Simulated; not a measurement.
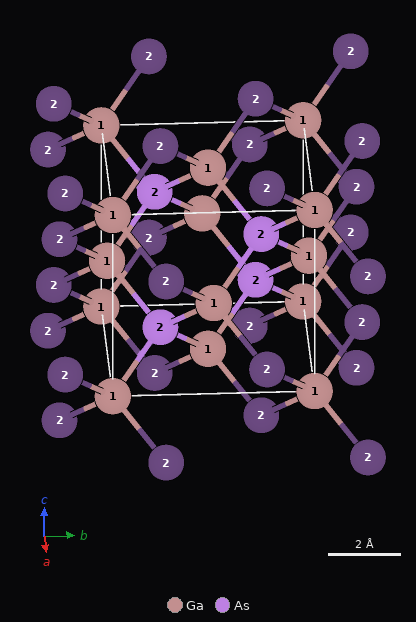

The structure as given in the input (ball-and-stick view of the cell 4 times as large as that of the calculation, set on its symmetry axes, seen at an oblique angle; neighbours outside the cell are drawn fainter; atoms are numbered from 1 in the order of the input).

Run report: GaAs, GW calculation

- system: GaAs (2 atoms in the cell)
- method: G0W0 on PBE, plane waves, PAW, no spin polarisation

The structure derives from an entry of the Crystallography Open Database. The geometry comes from this level: r2SCAN. It belongs to a series of runs on one base structure; here: frequency model. Figures and captions count atoms from 1; the log counts them from 0 in places.

### The input
```yaml
crystal:
  lattice:
    - [0.0, 2.8330831925, 2.8330831925]
    - [2.8330831925, 0.0, 2.8330831925]
    - [2.8330831925, 2.8330831925, 0.0]
  atoms:
    - { symbol: Ga, position: [0.0, 0.0, 0.0] }
    - { symbol: As, position: [0.25, 0.25, 0.25] }
kpoints:
  mp_grid: { grid: [4, 4, 4] }
hamiltonian:
  xc: pbe
scf:
  occupations: { method: fixed }
gw:
  n_empty_bands: 171
  ecut_chi: 140
  qp_bands: [v2, c2]
  qp_kpoints: band_edges
  screening: { model: godby_needs }
```

Run on 4 threads of AMD EPYC (Zen 3), 64 GiB of memory available, shared host.

Command:
```bash
dft run input.yaml --threads 4 --pin off --max-ram 5529MiB --backend cpu --events-out ev --progress --plain --runs-dir out
```

### Log
```
Engine: dft, x86_64-unknown-linux-gnu
Pseudopotentials: kind: paw
Pseudopotential: Ga, paw, valence charge 13, recommended cutoff 420 eV (normal), Ga.paw
Pseudopotential: As, paw, valence charge 15, recommended cutoff 420 eV (normal), As.paw
Functional definition: PBE
  parameter kappa = 0.804
  parameter beta = 0.06672455060314922
  exchange = pbe_x(kappa = kappa, mu = beta*pi^2/3)
  correlation = pbe_c(beta = beta)
Crystal: 2 atoms, lattice volume = 45.479 Å³
Basis set: ecut = 420 eV, 893 PW (Γ)
Bands: 18, of which v1, the nominal top of the filled ones, is band 14 counted from 1 (13 counted from 0)
Symmetry: 24 space group operations
Space group: F-43m (ITA 216), of the structure as read, at distance tolerance 3.6e-5 Å
k-points: 8 of 64 (time reversal used)
Non-local potential: Ga, projectors of the file, l = 0: 2, l = 1: 2, l = 2: 3, l = 3: 1
Non-local potential: As, projectors of the file, l = 0: 2, l = 1: 2, l = 2: 3, l = 3: 1
PAW form: soft (Blöchl's): semilocal exchange-correlation on the pseudo side does not see the compensation charge
PAW one-centre angular grid: Ga, 590 points (default); XC on 64 Gauss nodes
PAW one-centre angular grid: As, 590 points (default); XC on 64 Gauss nodes
Initial density: superposition of atomic densities (neutral atoms: chi_scale 0, normalization atom), corrected by the library's trained network
Initial wavefunctions: pseudopotential atomic-orbital guess
Functional: x = pbe(κ = 0.804, μ = 0.2195149727645171), c = pbe(β = 0.06672455060314922)
SCF iter   1: F=—  HF=-8639.667412 eV  |F-HF|=—  |Δ(HF+E_count)|=         —  Δρ=1.80e-3  dr2=6.20e-4  ethr=1.77e-3  ⟨swp⟩=4.6  Hψ=596  notcnv=0  defer=9
preconditioner: auto → none  [insulator: Δε(μ)=0.458 eV  Ē_g=15.377 eV  n_scr=14 (ndim 8)  ℏωp=23.4 eV  f_vac=0.091  ε∞_Penn≈3.3]
SCF iter   2: F=—  HF=-8639.666796 eV  |F-HF|=—  |Δ(HF+E_count)|=   6.16e-4  Δρ=5.76e-4  dr2=1.02e-4  ethr=2.21e-6  ⟨swp⟩=2.0  Hψ=339  notcnv=0  defer=12
SCF iter   3: F=—  HF=-8639.666749 eV  |F-HF|=—  |Δ(HF+E_count)|=   4.75e-5  Δρ=3.55e-4  dr2=2.39e-5  ethr=3.65e-7  ⟨swp⟩=2.0  Hψ=272  notcnv=0  defer=12
SCF iter   4: F=—  HF=-8639.666759 eV  |F-HF|=—  |Δ(HF+E_count)|=   1.06e-5  Δρ=1.70e-4  dr2=7.17e-6  ethr=8.55e-8  ⟨swp⟩=2.8  Hψ=253  notcnv=0  defer=2
SCF iter   5: F=—  HF=-8639.666762 eV  |F-HF|=—  |Δ(HF+E_count)|=   2.16e-6  Δρ=8.34e-5  dr2=1.31e-6  ethr=2.56e-8  ⟨swp⟩=2.0  Hψ=174  notcnv=0  defer=3
SCF iter   6: F=—  HF=-8639.666761 eV  |F-HF|=—  |Δ(HF+E_count)|=   2.09e-7  Δρ=2.25e-5  dr2=1.01e-7  ethr=4.69e-9  ⟨swp⟩=2.0  Hψ=216  notcnv=0  defer=3
SCF iter   7: F=-8639.666761 eV  HF=-8639.666761 eV  |F-HF|=1.64e-11  |Δ(HF+E_count)|=   2.63e-8  Δρ=6.83e-7  dr2=1.25e-10  ethr=3.57e-10  ⟨swp⟩=5.1  Hψ=504  notcnv=0
SCF 1 converged in 7 iterations: F = -8639.666761 eV  dr2 = 1.25e-10
  greatest PAW one-centre occupation: 0.999 electrons in one spin orbital (limit 2), on the As atom at site 1 (counted from 0), in its partial waves of l = 2
```

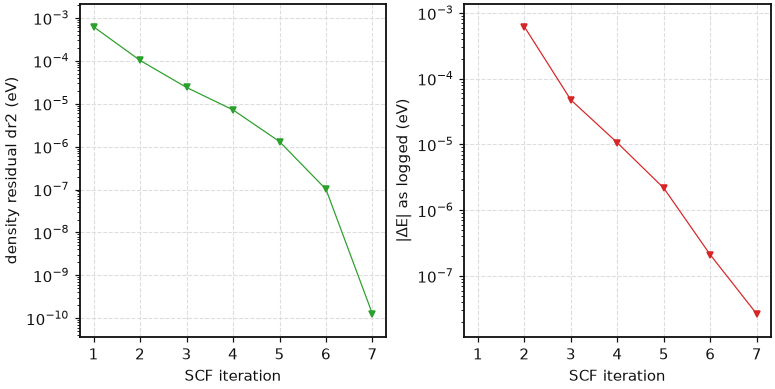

Convergence of the self-consistent field: density residual dr2 and size of the energy change against the SCF iteration. The residual falls at every step.

```
NSCF: frozen V_eff on 8 k-points
G₀W₀ screening: q 1/8
G₀W₀ screening: q 2/8 (q-point 5)
G₀W₀ screening: q 3/8 (q-point 6)
G₀W₀ screening: q 4/8 (q-point 2)
G₀W₀ screening: q 5/8 (q-point 4)
G₀W₀ screening: q 6/8 (q-point 8)
G₀W₀ screening: q 7/8 (q-point 3)
G₀W₀ screening: q 8/8 (q-point 7)
G₀W₀ self-energy: k 1/5
G₀W₀ self-energy: k 2/5
G₀W₀ self-energy: k 3/5
G₀W₀ self-energy: k 4/5
G₀W₀ self-energy: k 5/5
NSCF: frozen V_eff on 1 k-points
SCF converged after 7 iterations
Free energy (F): -8639.666761 eV
Harris-Foulkes:  -8639.666761 eV  (|F-HF|=1.64e-11)
Internal energy: -8639.666761 eV  (E = F + TS)
E sigma→0 (E₀):  -8639.666761 eV
Fermi energy:    8.141405 eV
--- Per-component energies (eV) ---
  E_band       = -312.687598
  E_kinetic    = 219.743599
  E_local      = -3927.003036  (includes V_loc(G=0)·N_el)
  E_nonlocal   = -245.301549
  E_hartree    = 1979.019926
  E_xc         = -148.291431
  E_vxc        = -137.302629  (∫ρ·V_xc dr)
  E_paw        = -3825.043946  (= ΣΔE_a)
  E_vpaw       = -180.862873  (= ΣTr[D̂ρ^β])
  E_aug_tail   = -0.000129  (compensation charges beyond the density's cutoff)
  E_ewald      = -2692.790195
  E_smearing   = -0.000000  (= −TS)
  E_closure    = -0.000000  (closes the sum)
  Σ components = -8639.666761   (vs F -8639.666761, Δ=0.00e0)
--- Band table (eV; the first three rows and the last of 8) ---
  k-point 0: bands = ["-26.9297", "-26.9297", "-26.9297", "-26.9203", "-26.9203", "-6.6861", "-6.6861", "-6.6861", "-6.6102", "-6.6102", "-4.5414", "8.1414", "8.1414", "8.1414", "8.5962", "11.8448", "11.8448", "11.8448"]
  k-point 1: bands = ["-26.9296", "-26.9293", "-26.9293", "-26.9202", "-26.9202", "-6.7272", "-6.6751", "-6.6751", "-6.6099", "-6.6099", "-3.8550", "4.0056", "7.4657", "7.4657", "9.5534", "12.7087", "12.7087", "14.0600"]
  k-point 2: bands = ["-26.9295", "-26.9289", "-26.9289", "-26.9200", "-26.9200", "-6.7626", "-6.6672", "-6.6672", "-6.6064", "-6.6064", "-2.7926", "1.5230", "7.0042", "7.0042", "9.1067", "12.7536", "12.7536", "15.8808"]
  k-point 7: bands = ["-26.9294", "-26.9290", "-26.9279", "-26.9204", "-26.9197", "-6.7813", "-6.6553", "-6.6430", "-6.6203", "-6.6066", "-2.0009", "1.5170", "4.6290", "4.8179", "12.7199", "12.8497", "13.5059", "14.1699"]
--- G₀W₀: ω_p = 29.1362 eV, 64 q-points, 171 empty bands' worth ---
  eigenvalues of the whole cell's RPA ε∞ on this k-mesh (on a slab, of 1 + 4πα/V) = 183.4813, 183.4813, 183.4813; static W/v taken at q = 0 is 0.005450
  GN-PPA: 376918/1880707 pairs with Re ω̃² < 0 across q-mesh
  gw.qp_kpoints: band_edges: 5 of 8 stored k-points solved, in 1 pass; an edge of the gap read off the rows below is read off those points alone
    valence top: of the k-points left out ik 5 came nearest to being solved in a further pass, in band 14 (counted from 1, as in the quasiparticle table): it holds the edge there only if its correction is more favourable than any solved in that band by at least 1.215 eV; those differ by 0.153 eV
    conduction bottom: of the k-points left out ik 4 came nearest to being solved in a further pass, in band 15 (counted from 1, as in the quasiparticle table): it holds the edge there only if its correction is more favourable than any solved in that band by at least 1.173 eV; those differ by 0.558 eV
    ik  band        ε_KS         Σx   Σc(E_QP)       V_xc       Z   E_QP_lin       E_QP  E_QP is
     0    13      8.1414   -17.1146     1.2857   -15.2802  0.7905     7.5912     7.5928  root
     0    14      8.1414   -17.1146     1.2857   -15.2802  0.7905     7.5912     7.5928  root
     0    15      8.5962   -11.5661    -4.1041   -15.9729  0.7955     8.8995     8.8990  root
     0    16     11.8448    -7.6978    -4.4668   -12.1473  0.7951    11.8276    11.8276  root
     1    13      7.4657   -16.5712     1.4172   -14.5718  0.7888     6.8817     6.8835  root
     1    14      7.4657   -16.5712     1.4172   -14.5718  0.7888     6.8817     6.8835  root
     1    15      9.5534    -9.5466    -4.1141   -13.7601  0.7975     9.6528     9.6528  root
     1    16     12.7087    -7.7674    -4.6705   -12.4398  0.7919    12.7106    12.7106  root
     2    13      7.0042   -16.4542     1.5959   -14.2447  0.7868     6.3885     6.3907  root
     2    14      7.0042   -16.4542     1.5959   -14.2447  0.7868     6.3885     6.3907  root
     2    15      9.1067    -9.5193    -4.0002   -13.5854  0.7993     9.1726     9.1726  root
     2    16     12.7536    -7.2348    -4.6406   -11.8271  0.7943    12.7054    12.7053  root
     3    13      6.4590   -15.9597     1.6841   -13.6349  0.7854     5.8159     5.8184  root
     3    14      6.4590   -15.9597     1.6841   -13.6349  0.7854     5.8159     5.8184  root
     3    15     10.1075    -7.5820    -4.0754   -11.5404  0.8016     9.9906     9.9905  root
     3    16     11.3791    -8.5656    -4.4122   -12.9898  0.7953    11.3911    11.3911  root
     6    13      5.4769   -15.7596     2.0725   -12.9855  0.7800     4.7718     4.7753  root
     6    14      5.4769   -15.7596     2.0725   -12.9855  0.7800     4.7718     4.7753  root
     6    15      9.5990    -6.6958    -3.9522   -10.3930  0.8076     9.3444     9.3440  root
     6    16      9.7892    -8.0056    -3.9745   -11.8621  0.8019     9.6714     9.6713  root
```

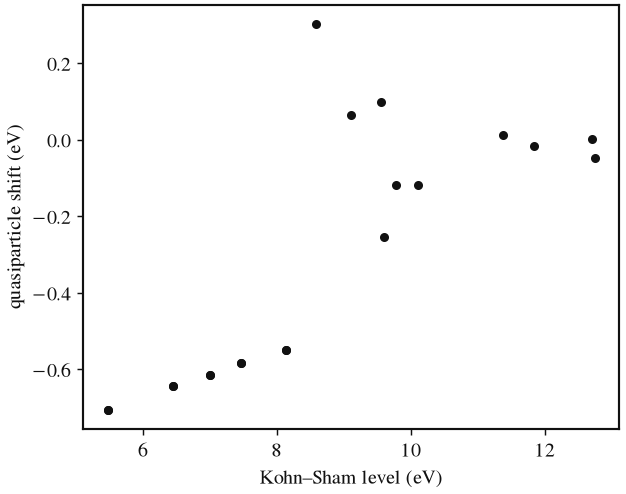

Quasiparticle corrections (linearised) against the Kohn–Sham levels, for the bands and k-points computed. On this mesh the gap goes from 0.45 to 1.31 eV.

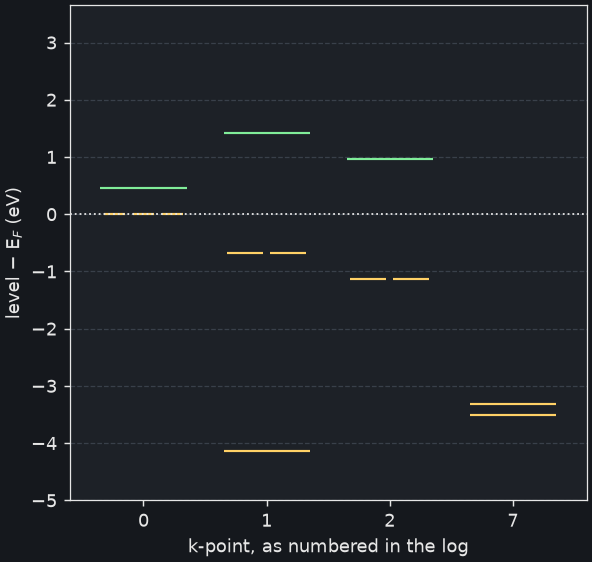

Kohn–Sham levels near the Fermi level (dotted) at the few k-points that the log prints; levels within 0.02 eV of each other stand side by side. Among these points the highest filled and lowest empty levels are 0.45 eV apart, which is the gap on the mesh.

### Key numbers

- outcome: converged
- space group (tolerance 0.01 Å): F-43m (216)
- electrons treated: 28
- free energy: −8639.6668 eV
- Fermi energy: 8.141 eV
- gap on the k-point mesh: 0.45 eV
- quasiparticle gap on the mesh: 1.31 eV
- wall time: 7.4 s (CPU time 26 s)
- peak memory: 0.71 GiB

### Notes

The GW levels are not extrapolated in basis or mesh.
